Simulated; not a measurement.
**SiH3O (doublet): inputs that go wrong at distance Si1–O2 = 1.657 Å**

2 inputs are run for SiH3O (doublet) as typed; the log has to tell whether the result can be used and what must change.

Computed with an electronic-structure code, Gaussian basis. Level: the settings change from run to run.

## 1. What is computed

The geometry derives from a PBE0/def2-TZVP stationary point (not a proven minimum). One bond is set to the value named and the two fragments are kept rigid.

5 atoms, charge 0, spin multiplicity 2.

Atoms are counted from 1 here; the program's logs count them from 0.

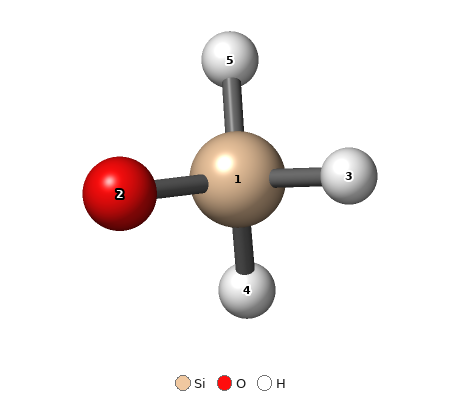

The structure; silicon light orange, oxygen red, hydrogen white; atoms are numbered from 1 in the order of the file.

## 2. Input 1

File in.yaml:

```yaml
crystal:
  periodic: [false, false, false]
  atoms:
    - {symbol: Si, position_ang: [0.004053, 0.000000, 0.532729]}
    - {symbol: O, position_ang: [-0.021964, 0.000002, -1.124355]}
    - {symbol: H, position_ang: [1.476262, -0.000114, 0.783135]}
    - {symbol: H, position_ang: [-0.620188, 1.217950, 1.110025]}
    - {symbol: H, position_ang: [-0.620376, -1.217854, 1.110025]}
basis:
  gaussian: {orbitals: cc-pVDZ}
magnetization: {spin_polarized: false, initial_magnetization: 1}
correlation: {method: sc_nevpt2, electrons: outside_noble_gas, active_space: {window: {electrons: 3, orbitals: 2}, states: [{multiplicity: 2, weights: [1, 0.5, 1]}]}}
output: {forces: true}
```

Launch:

```
$ dft run in.yaml --threads 1 --pin off --events-out ev --progress --plain --max-ram 2393MiB
```

Output:

```text
Functional definition: HF
  name "HF"
  cite "Fock, Z. Phys. 61, 126 (1930) doi:10.1007/BF01340294"
  parent pbe
  exchange = exact_x
  correlation = 0
855 factors; integrals over basis functions are off by at most 2.0e-7 eV
mean field evaluation 1: about -9939.1343 eV, gradient 3.7e1 eV
mean field evaluation 2: about -9939.1623 eV, gradient 3.7e1 eV
mean field evaluation 4: about -9945.2202 eV, gradient 9.3e0 eV
mean field evaluation 8: about -9945.9764 eV, gradient 1.0e0 eV
mean field evaluation 16: about -9939.0830 eV, gradient 3.3e1 eV
mean field evaluation 32: about -9945.8579 eV, gradient 1.1e0 eV
mean field evaluation 64: about -9945.9870 eV, gradient 8.1e-1 eV
mean field evaluation 96: about -9945.8659 eV, gradient 6.5e-2 eV
mean field evaluation 128: about -9945.8659 eV, gradient 8.4e-7 eV
mean field -9945.99218266 eV, -365.5084710773 hartree, gradient 5.5e-6 eV, S^2 0.750000; 9 other end points of the search recorded, 0 dependent functions left out
reference -9945.99218266 eV, -365.5084710773 hartree; 13, 12 occupied and 34, 35 virtual orbitals, 855 factors
Error: 3 states are sought, and the space of determinants holds 2 states of this symmetry and spin
```

Wall time 1.5 s (1 thread of Arm Neoverse V1, shared host).

Diagnosis: The run stopped with an error. It says: «3 states are sought, and the space of determinants holds 2 states of this symmetry and spin». Cure: ask for fewer states or enlarge the space.

## 3. Input 2

File in.yaml:

```yaml
crystal:
  periodic: [false, false, false]
  atoms:
    - {symbol: Si, position_ang: [-0.021964, 0.050002, -1.074355]}
    - {symbol: O, position_ang: [-0.021964, 0.000002, -1.124355]}
    - {symbol: H, position_ang: [1.476262, -0.000114, 0.783135]}
    - {symbol: H, position_ang: [-0.620188, 1.217950, 1.110025]}
    - {symbol: H, position_ang: [-0.620376, -1.217854, 1.110025]}
basis:
  gaussian: {orbitals: 6-31G}
magnetization: {spin_polarized: false, initial_magnetization: 1}
correlation: {active_space: {window: {electrons: 7, orbitals: 5}}}
```

The command is unchanged.

Output:

```text
Functional definition: HF
  name "HF"
  cite "Fock, Z. Phys. 61, 126 (1930) doi:10.1007/BF01340294"
  parent pbe
  exchange = exact_x
  correlation = 0
326 factors; integrals over basis functions are off by at most 9.4e-5 eV
mean field evaluation 1: about 5195.2135 eV, gradient 1.5e2 eV
mean field evaluation 2: about 5193.1624 eV, gradient 1.6e2 eV
mean field evaluation 4: about 5175.5546 eV, gradient 2.6e1 eV
mean field evaluation 8: about 5170.0296 eV, gradient 2.1e0 eV
mean field evaluation 16: about 5176.7943 eV, gradient 2.2e1 eV
mean field evaluation 32: about 5172.8020 eV, gradient 1.4e1 eV
mean field evaluation 64: about 5170.9106 eV, gradient 4.8e0 eV
a density is far from that of the atoms, so the factors are made again for it
389 factors; integrals over basis functions are off by at most 5.0e-5 eV
mean field evaluation 96: about 5169.9598 eV, gradient 1.4e0 eV
mean field evaluation 128: about 5193.2736 eV, gradient 1.5e2 eV
mean field 5169.92918833 eV, 189.9913933672 hartree, gradient 4.7e-6 eV, S^2 0.750000; 5 other end points of the search recorded, 0 dependent functions left out
reference 5169.92918833 eV, 189.9913933672 hartree; 13, 12 occupied and 15, 16 virtual orbitals, 389 factors
state 5168.82834052 eV, 189.9509379564 hartree
Total energy: 5168.82834052 eV, 189.9509379564 hartree
```

Wall time 1.1 s (1 thread of Arm Neoverse V1, shared host).

What is wrong: The run converged, which proves nothing about the input. One atom lies on top of another. The shortest distance is 0.07 Å, against 1.49 Å in the geometry of step 1. Its energy belongs to another geometry. Fix: restore its position.

## 4. How the runs ended

```csv
input,level,ended,cause,time
1,"NEVPT2(3,2)/cc-pVDZ",stopped by an error,"3 states are sought, and the space of determinants holds 2 states of this symmetry and spin",1.5 s
2,"CASSCF(7,5)/6-31G",converged,one atom lies on top of another,1.1 s
```

1 stopped by an error, 1 converged. The input that converges on a wrong geometry or spin is the dangerous one: no error points at it, so geometry and ⟨S²⟩ have to be checked.
